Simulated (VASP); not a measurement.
## GaCo: formation energy of a vacancy on the Ga site

How easily does a vacancy on the Ga site form in GaCo? The host is relaxed first, then a supercell is run with and without the defect. The start is a cell from a database of measured crystal structures.

Calculated with VASP 6.6.1; SCAN, spin-polarised from a ferromagnetic start (one magnetic atom a cell); plane waves and PAW (Ga, Co), in the first sound run; inputs show where later runs differ.

**1. The host crystal**

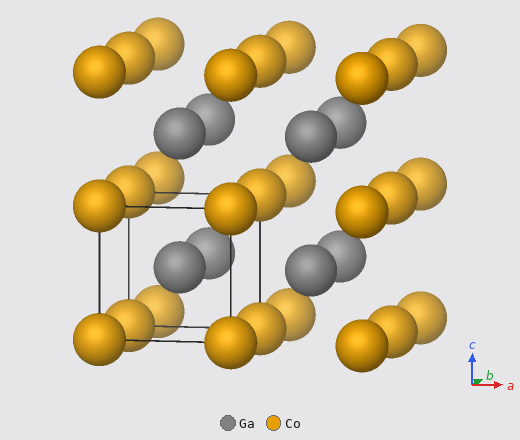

The starting structure, seen slightly off an axis (gallium grey, cobalt orange). 2×2×2 cells are drawn. Some periodic images of atoms are drawn too.

Structure file:

```cif
data_structure
_symmetry_space_group_name_H-M 'Pm-3m'
_symmetry_Int_Tables_number 221
_cell_length_a 2.8780
_cell_length_b 2.8780
_cell_length_c 2.8780
_cell_angle_alpha 90.000
_cell_angle_beta 90.000
_cell_angle_gamma 90.000
_cell_volume 23.84
loop_
_atom_site_label
_atom_site_type_symbol
_atom_site_symmetry_multiplicity
_atom_site_Wyckoff_symbol
_atom_site_fract_x
_atom_site_fract_y
_atom_site_fract_z
_atom_site_occupancy
Ga1 Ga 1 b 0.50000 0.50000 0.50000 1
Co1 Co 1 a 0.00000 0.00000 0.00000 1
```

**2. Relaxing the host crystal**

The later steps need the crystal at this functional's own lattice; a raised cutoff keeps the stress reliable while the cell changes.

Input file INCAR:

```
SYSTEM = GaCo
PREC = Accurate
ENCUT = 350
EDIFF = 1E-06
NELM = 120
ISMEAR = 1
SIGMA = 0.15
LREAL = .FALSE.
ALGO = Normal
METAGGA = SCAN
LASPH = .TRUE.
NBANDS = 15
ISPIN = 2
MAGMOM = 0 2
LMAXMIX = 4
LORBIT = 11
LWAVE = .FALSE.
LCHARG = .FALSE.
KPAR = 4
IBRION = 2
NSW = 40
ISIF = 3
EDIFFG = -0.02
POTIM = 0.4
```

Input file POSCAR:

```
GaCo
1.0
    2.8780000000      0.0000000000      0.0000000000
    0.0000000000      2.8780000000      0.0000000000
    0.0000000000      0.0000000000      2.8780000000
Ga Co
1 1
Direct
    0.5000000000      0.5000000000      0.5000000000
    0.0000000000      0.0000000000      0.0000000000
```

Input file KPOINTS:

```
Automatic mesh
0
Gamma
11 11 11
0 0 0
```

Potentials, in the order of the species: Ga and Co (PBE family, release 64).

Command:

```sh
> mpirun -np 4 vasp_std
```

The log of the run:

```text
[banner, memory and clock lines left out]
running    4 mpi-ranks, on    1 nodes
 distrk:  each k-point on    1 cores,    4 groups
 distr:  one band on    1 cores,    1 groups

 POSCAR found type information on POSCAR GaCo
 POSCAR found :  2 types and       2 ions
|                                                                             |
|               ----> ADVICE to this user running VASP <----                  |
|                                                                             |
|     You enforced a specific xc type in the INCAR file but a different       |
|     [... a line on the potential file left out ...]
|     I HOPE YOU KNOW WHAT YOU ARE DOING!                                     |
|                                                                             |

 LDA part: xc-table for (None), standard interpolation
 POSCAR, INCAR and KPOINTS ok, starting setup
 FFT: planning ... GRIDC
 FFT: planning ... GRID_SOFT
 FFT: planning ... GRID
 WAVECAR not read
 entering main loop
       N       E                     dE             d eps       ncg     rms          rms(c)
DAV:   1     0.888494374285E+01    0.88849E+01   -0.40680E+03  3447   0.640E+02
DAV:   2    -0.346634150739E+02   -0.43548E+02   -0.39503E+02  3857   0.142E+02
DAV:   3    -0.359265878853E+02   -0.12632E+01   -0.12545E+01  4179   0.277E+01
DAV:   4    -0.359424261792E+02   -0.15838E-01   -0.15835E-01  4543   0.267E+00
DAV:   5    -0.359427390323E+02   -0.31285E-03   -0.31284E-03  4233   0.315E-01    0.122E+01
DAV:   6    -0.368289275930E+02   -0.88619E+00   -0.35188E+01  4053   0.786E+01    0.160E+01
DAV:   7    -0.340915899017E+02    0.27373E+01   -0.15804E+01  3997   0.419E+01    0.335E+00
DAV:   8    -0.340243859755E+02    0.67204E-01   -0.53616E-01  3570   0.664E+00    0.178E+00
DAV:   9    -0.340337955155E+02   -0.94095E-02   -0.52727E-02  4119   0.185E+00    0.876E-01
DAV:  10    -0.340366316079E+02   -0.28361E-02   -0.15326E-02  4017   0.120E+00    0.273E-01
DAV:  11    -0.340386002732E+02   -0.19687E-02   -0.63198E-03  3573   0.598E-01    0.119E-01
DAV:  12    -0.340386794857E+02   -0.79212E-04   -0.20928E-03  4111   0.471E-01    0.119E-01
DAV:  13    -0.340377808197E+02    0.89867E-03   -0.13057E-03  4776   0.292E-01    0.812E-02
DAV:  14    -0.340376036438E+02    0.17718E-03   -0.45654E-04  4218   0.194E-01    0.753E-02
DAV:  15    -0.340372470306E+02    0.35661E-03   -0.65010E-04  4511   0.218E-01    0.544E-02
DAV:  16    -0.340369282142E+02    0.31882E-03   -0.26468E-03  4534   0.436E-01    0.454E-02
DAV:  17    -0.340369203698E+02    0.78444E-05   -0.33496E-04  4943   0.158E-01    0.517E-02
DAV:  18    -0.340371136125E+02   -0.19324E-03   -0.16435E-03  4500   0.336E-01    0.671E-02
DAV:  19    -0.340380758822E+02   -0.96227E-03   -0.77271E-03  4561   0.738E-01    0.991E-02
DAV:  20    -0.340367883766E+02    0.12875E-02   -0.21031E-02  4415   0.120E+00    0.352E-02
DAV:  21    -0.340371847223E+02   -0.39635E-03   -0.35267E-03  4766   0.511E-01    0.443E-02
DAV:  22    -0.340374859036E+02   -0.30118E-03   -0.16517E-03  4766   0.338E-01    0.348E-02
DAV:  23    -0.340371934667E+02    0.29244E-03   -0.50524E-03  4528   0.573E-01    0.941E-02
DAV:  24    -0.340375753583E+02   -0.38189E-03   -0.28669E-03  4323   0.437E-01    0.429E-02
DAV:  25    -0.340375557746E+02    0.19584E-04   -0.77381E-05  4127   0.776E-02    0.430E-02
DAV:  26    -0.340375764532E+02   -0.20679E-04   -0.11604E-04  4339   0.946E-02    0.301E-02
DAV:  27    -0.340373540871E+02    0.22237E-03   -0.18443E-03  4617   0.365E-01    0.736E-02
DAV:  28    -0.340369669696E+02    0.38712E-03   -0.53129E-04  5029   0.189E-01    0.118E-01
DAV:  29    -0.340368938488E+02    0.73121E-04   -0.17603E-05  4654   0.370E-02    0.123E-01
DAV:  30    -0.340373309058E+02   -0.43706E-03   -0.48799E-04  4454   0.178E-01    0.682E-02
[...]
DAV:  34    -0.340375723617E+02   -0.58126E-05   -0.35165E-04  4252   0.155E-01    0.281E-02
DAV:  35    -0.340375806991E+02   -0.83374E-05   -0.36460E-05  3940   0.500E-02    0.158E-02
DAV:  36    -0.340375753295E+02    0.53696E-05   -0.11742E-05  3477   0.274E-02    0.216E-02
DAV:  37    -0.340375853634E+02   -0.10034E-04   -0.36338E-05  4199   0.499E-02    0.947E-03
DAV:  38    -0.340375730085E+02    0.12355E-04   -0.65782E-05  4235   0.661E-02    0.223E-02
DAV:  39    -0.340375818212E+02   -0.88127E-05   -0.78003E-06  3291   0.225E-02    0.144E-02
DAV:  40    -0.340375603490E+02    0.21472E-04   -0.45797E-05  4094   0.560E-02    0.265E-02
DAV:  41    -0.340375850745E+02   -0.24725E-04   -0.57500E-05  4263   0.618E-02    0.109E-02
DAV:  42    -0.340375816338E+02    0.34406E-05   -0.30039E-06  2443   0.148E-02    0.148E-02
DAV:  43    -0.340375856373E+02   -0.40035E-05   -0.23889E-06  2023   0.137E-02    0.117E-02
DAV:  44    -0.340375836640E+02    0.19733E-05   -0.86828E-07  1715   0.855E-03    0.132E-02
DAV:  45    -0.340375843533E+02   -0.68922E-06   -0.94427E-08  1722   0.287E-03
   1 F= -.34037584E+02 E0= -.34037674E+02  d E =-.340376E+02  mag=     0.5564
 curvature:   0.00 expect dE= 0.000E+00 dE for cont linesearch  0.000E+00
 trial: gam= 0.00000 g(F)=  0.000E+00 g(S)=  0.505E-01 ort = 0.000E+00 (trialstep = 0.100E+01)
 search vector abs. value=  0.505E-01
 bond charge predicted
       N       E                     dE             d eps       ncg     rms          rms(c)
DAV:   1    -0.345293009310E+02   -0.49172E+00   -0.55885E+00  3871   0.317E+01    0.594E+00
DAV:   2    -0.347429926786E+02   -0.21369E+00   -0.10540E+01  4228   0.382E+01    0.607E+00
DAV:   3    -0.341225230993E+02    0.62047E+00   -0.39351E+00  4088   0.221E+01    0.972E-01
DAV:   4    -0.340794665235E+02    0.43057E-01   -0.10571E-01  3423   0.259E+00    0.609E-01
DAV:   5    -0.340746219300E+02    0.48446E-02   -0.18037E-02  4068   0.114E+00    0.231E-01
DAV:   6    -0.340757634829E+02   -0.11416E-02   -0.17125E-03  3598   0.378E-01    0.110E-01
DAV:   7    -0.340759041922E+02   -0.14071E-03   -0.48872E-04  4266   0.206E-01    0.757E-02
DAV:   8    -0.340766486379E+02   -0.74445E-03   -0.29275E-04  4411   0.147E-01    0.512E-02
DAV:   9    -0.340770590202E+02   -0.41038E-03   -0.67028E-04  4148   0.214E-01    0.363E-02
DAV:  10    -0.340778055111E+02   -0.74649E-03   -0.87471E-04  4300   0.247E-01    0.271E-02
DAV:  11    -0.340785494908E+02   -0.74398E-03   -0.95033E-04  4373   0.259E-01    0.150E-02
DAV:  12    -0.340790120304E+02   -0.46254E-03   -0.40440E-04  4541   0.170E-01    0.984E-03
DAV:  13    -0.340786530973E+02    0.35893E-03   -0.32584E-04  3933   0.155E-01    0.135E-02
DAV:  14    -0.340788884853E+02   -0.23539E-03   -0.10082E-04  3683   0.858E-02    0.308E-03
DAV:  15    -0.340788764610E+02    0.12024E-04   -0.13918E-06  3188   0.103E-02    0.191E-03
DAV:  16    -0.340789031094E+02   -0.26648E-04   -0.17018E-06  1890   0.111E-02    0.867E-04
DAV:  17    -0.340789021503E+02    0.95908E-06   -0.10716E-07  1743   0.317E-03
   2 F= -.34078902E+02 E0= -.34078826E+02  d E =-.413178E-01  mag=     0.3080
 trial-energy change:   -0.041318  1 .order   -0.023749   -0.050501    0.003003
 step:   0.9809(harm=  0.9439)  dis= 0.00000  next Energy=   -34.078931 (dE=-0.413E-01)
 bond charge predicted
       N       E                     dE             d eps       ncg     rms          rms(c)
DAV:   1    -0.340791346126E+02   -0.23150E-03   -0.22173E-03  3920   0.637E-01    0.116E-01
DAV:   2    -0.340789957549E+02    0.13886E-03   -0.46553E-03  4249   0.766E-01    0.121E-01
DAV:   3    -0.340788576364E+02    0.13812E-03   -0.16323E-03  4081   0.453E-01    0.181E-02
DAV:   4    -0.340788045924E+02    0.53044E-04   -0.31539E-05  3472   0.446E-02    0.878E-03
DAV:   5    -0.340788109313E+02   -0.63390E-05   -0.55410E-06  3108   0.197E-02    0.256E-03
DAV:   6    -0.340788043801E+02    0.65513E-05   -0.31838E-07  2247   0.535E-03    0.158E-03
DAV:   7    -0.340788073086E+02   -0.29285E-05   -0.18344E-07  2065   0.399E-03    0.798E-04
DAV:   8    -0.340788032510E+02    0.40576E-05   -0.39165E-08  1680   0.213E-03    0.195E-04
DAV:   9    -0.340788039509E+02   -0.69989E-06   -0.44361E-09  1680   0.584E-04
   3 F= -.34078804E+02 E0= -.34078733E+02  d E =-.412196E-01  mag=     0.3097
 curvature:  -0.27 expect dE=-0.103E-04 dE for cont linesearch -0.103E-04
 trial: gam= 0.00000 g(F)=  0.486E-68 g(S)=  0.385E-04 ort =-0.139E-02 (trialstep = 0.996E+00)
 search vector abs. value=  0.385E-04
 reached required accuracy - stopping structural energy minimisation
```

Elapsed: 70 s, on 4 MPI ranks of AMD EPYC 9R45, shared host; peak memory 0.47 GiB; 4.6 min of CPU time.

The logs omit lines about the potential files and the build; timing stands in the text.

OUTCAR, selected parts (step 2):

```text
ion  position               nearest neighbor table
   1  0.500  0.500  0.500-   2 2.49   2 2.49   2 2.49   2 2.49   2 2.49   2 2.49   2 2.49   2 2.49

  LATTYP: Found a simple cubic cell.
 ALAT       =     2.8780000000

 Subroutine GETGRP returns: Found 48 space group operations
 (whereof 48 operations were pure point group operations)

The static configuration has the point symmetry O_h .

 Found     56 irreducible k-points:

   k-points           NKPTS =     56   k-points in BZ     NKDIM =     56   number of bands    NBANDS=     15

   dimension x,y,z NGX =    18 NGY =   18 NGZ =   18
   dimension x,y,z NGXF=    36 NGYF=   36 NGZF=   36

   ENCUT  =  350.0 eV  25.72 Ry    5.07 a.u.   4.39  4.39  4.39*2*pi/ulx,y,z

   NELECT =      12.0000    total number of electrons

 k-points in reciprocal lattice and weights: Automatic mesh
   0.00000000  0.00000000  0.00000000       0.001
   0.09090909  0.00000000  0.00000000       0.005
   0.18181818  0.00000000  0.00000000       0.005
   0.27272727  0.00000000  0.00000000       0.005
   0.36363636  0.00000000  0.00000000       0.005
   0.45454545  0.00000000  0.00000000       0.005
   0.09090909  0.09090909  0.00000000       0.009
   0.18181818  0.09090909  0.00000000       0.018
   0.27272727  0.09090909  0.00000000       0.018
[...]
0.45454545  0.45454545  0.36363636       0.018
   0.45454545  0.45454545  0.45454545       0.006

 average (electrostatic) potential at core
       1 -12.7278       2 -85.2817

 E-fermi :   7.7365

 spin component 1
 k-point     1 :       0.0000    0.0000    0.0000
  band No.  band energies     occupation
    ...
      2       4.6701      1.00000
      3       4.6705      1.00000
      4       6.8891      1.00000
      5       6.8893      1.00000
      6       6.8893      1.00000
      7      13.7034      0.00000
      8      13.7035      0.00000
      9      13.7035      0.00000
     10      19.4053      0.00000
     11      19.4055      0.00000
    ...

 k-point     2 :       0.0909    0.0000    0.0000
  band No.  band energies     occupation
    ...
      2       4.6436      1.00000
      3       4.6913      1.00000
      4       6.7788      1.00000
      5       6.7790      1.00000
      6       6.8900      1.00000
      7      12.4298      0.00000
      8      14.0043      0.00000
      9      14.0043      0.00000
     10      19.4393      0.00000
     11      20.3009      0.00000
    ...

 k-point     3 :       0.1818    0.0000    0.0000
  band No.  band energies     occupation
    ...
      2       4.4599      1.00000
      3       4.7484      1.00000
      4       6.5092      1.00000
      5       6.5094      1.00000
      6       6.8918      1.00000
      7      10.2683     -0.00000
      8      14.8439      0.00000
      9      14.8440      0.00000
     10      19.5404      0.00000
     11      21.1336      0.00000
    ...

 k-point     4 :       0.2727    0.0000    0.0000
  band No.  band energies     occupation
    ...
      2       3.7802      1.00000
      3       4.8246      1.00000
      4       6.2007      1.00000
      5       6.2009      1.00000
      6       6.8938      1.00000
      7       8.6022     -0.00000
      8      16.0970      0.00000
      9      16.0971      0.00000
     10      19.7031      0.00000
     11      21.6742      0.00000
    ...

 k-point     5 :       0.3636    0.0000    0.0000
  band No.  band energies     occupation
    ...
      2       2.3823      1.00000
      3       4.8965      1.00000
      4       5.9499      1.00000
      5       5.9501      1.00000
      6       6.8957      1.00000
      7       7.8553      0.01206
      8      17.6463      0.00000
      9      17.6463      0.00000
     10      19.9000      0.00000
     11      22.3027      0.00000
    ...

 k-point     6 :       0.4545    0.0000    0.0000
  band No.  band energies     occupation
    ...
      3       4.9400      1.00000
      4       5.8121      1.00000
      5       5.8123      1.00000
      6       6.8969      1.00000
      7       7.6625      0.86639
      8      19.3001      0.00000
      9      19.3001      0.00000
     10      20.0519      0.00000
     11      22.0013      0.00000
     12      22.0015      0.00000
    ...

  Total        0.0257983      0.0257983      0.0257983      0.0000000      0.0000000      0.0000000
  in kB        1.8292331      1.8292331      1.8292331      0.0000000      0.0000000      0.0000000
  external PRESSURE =       1.8292331 kB  Pullay stress =       0.0000000 kB

  energy-cutoff  :      350.00
  volume of cell :       22.60
      direct lattice vectors                 reciprocal lattice vectors
     2.827121463 -0.000000000 -0.000000000     0.353716674 -0.000000000 -0.000000000
     0.000000000  2.827121463 -0.000000000     0.000000000  0.353716674  0.000000000
     0.000000000 -0.000000000  2.827121463     0.000000000  0.000000000  0.353716674

 POSITION                                       TOTAL-FORCE (eV/Angst)
 -----------------------------------------------------------------------------------
      1.41356      1.41356      1.41356        -0.000000      0.000000      0.000000
      0.00000      0.00000      0.00000         0.000000     -0.000000      0.000000
 -----------------------------------------------------------------------------------
    total drift:                                0.000000     -0.000000     -0.000000

  FREE ENERGIE OF THE ION-ELECTRON SYSTEM (eV)
  ---------------------------------------------------
  free  energy   TOTEN  =       -34.0788039509 eV

  energy  without entropy=      -34.0785913660  energy(sigma->0) =      -34.07873309

 reached required accuracy - stopping structural energy minimisation

 total charge
# of ion       s       p       d       tot
------------------------------------------
    1        1.074   1.481   0.276   2.831
    2        0.419   0.517   7.509   8.445
--------------------------------------------------
tot          1.493   1.998   7.786  11.276

 magnetization (x)
# of ion       s       p       d       tot
------------------------------------------
    1       -0.006  -0.030  -0.018  -0.054
    2       -0.004  -0.016   0.396   0.377
--------------------------------------------------
tot         -0.010  -0.046   0.379   0.322

[... 6 further parts left out ...]
```

The cell holds one magnetic atom, so no antiferromagnetic order fits into it. SCAN-type functionals tend to overstate the moments of itinerant magnets. The PAW data sets were made with PBE, which is usual practice but a small mismatch for other functionals. The data set Ga keeps the semicore shell frozen, which is cheaper and a little less accurate. The run keeps the 48 symmetry operations of its start, so it cannot find a distortion of lower symmetry.

Step by step:

| step | energy less that of the first step (eV) | largest force (eV/Å) | pressure (GPa) | volume (Å³) |
| --- | --- | --- | --- | --- |
| 1 | 0.0000 | 0.0000 | -6.28 | 23.84 |
| 2 | -0.0413 | 0.0000 | 0.39 | 22.57 |
| 3 | -0.0412 | 0.0000 | 0.18 | 22.60 |

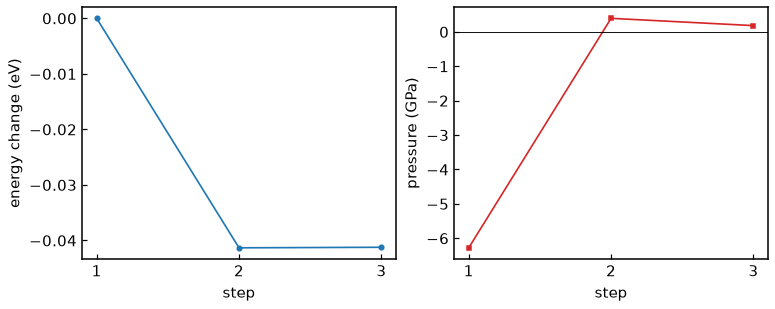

Energy and pressure along the relaxation.

| conventional cell, symmetrised | before | after | change |
| --- | --- | --- | --- |
| a (Å) | 2.878 | 2.827 | -1.8 % |
| b (Å) | 2.878 | 2.827 | -1.8 % |
| c (Å) | 2.878 | 2.827 | -1.8 % |
| volume (Å³/atom) | 11.92 | 11.30 | -5.2 % |

Final coordinates:

```xyz
2
Lattice="2.8271 0.0000 0.0000 0.0000 2.8271 0.0000 0.0000 0.0000 2.8271" Properties=species:S:1:pos:R:3 pbc="T T T"
Ga    1.4136    1.4136    1.4136
Co    0.0000    0.0000    0.0000
```

This step gave:

```yaml
electronic_steps: 71
electrons: 12
free_energy_toten: -34.08 eV
energy_at_zero_smearing: -34.08 eV
fermi_energy: 7.737 eV
moment_of_the_cell_from_the_last_line_of_the_log: 0.31 μB
metallic: yes
```

Spin moment in the PAW sphere by atom:

| atom | spin moment in the PAW sphere (μB) |
| --- | --- |
| Ga1 | -0.054 |
| Co2 | 0.377 |

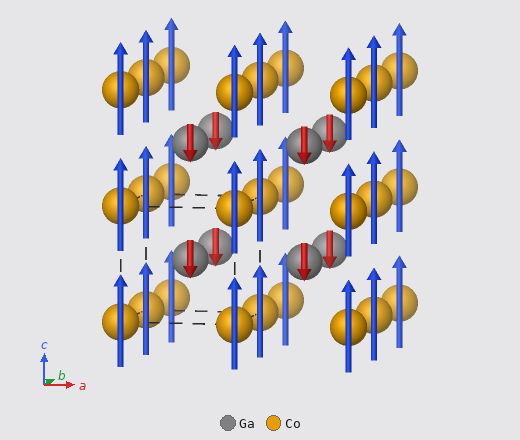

Spin moment in the PAW sphere as arrows, the longest 0.377 μB. Up and down stand for the sign. Arrows give size and sign along the axis of quantisation, drawn up and down the page. Each arrow also spans its atom, so small moments look longer than they are. The two directions have two colours. 2×2×2 cells are drawn. Some periodic images of atoms are drawn too.

The run ended after 3 ionic steps, 0.041 eV below its first step, once forces and stress met EDIFFG = -0.02.

(Continued in part 2 of 5.)

[Lines on the potential files, build, host, timing and source positions are cut from VASP's logs without a mark.]

[Logs are printed without paths, hosts, clocks, repeated set-up lines and the standing remarks that a program may print on its own settings, such as how far it seeks lower states.]

[Hosts, paths, dates, database ids (printed as entryN), source tags and the programs' standing remarks are cut or masked in the printed files.]

[Runs that stopped without an error message from VASP are left out.]

[In band tables of VASP the shares of atoms and orbitals are scaled to a sum of 1 inside the atoms' spheres.]
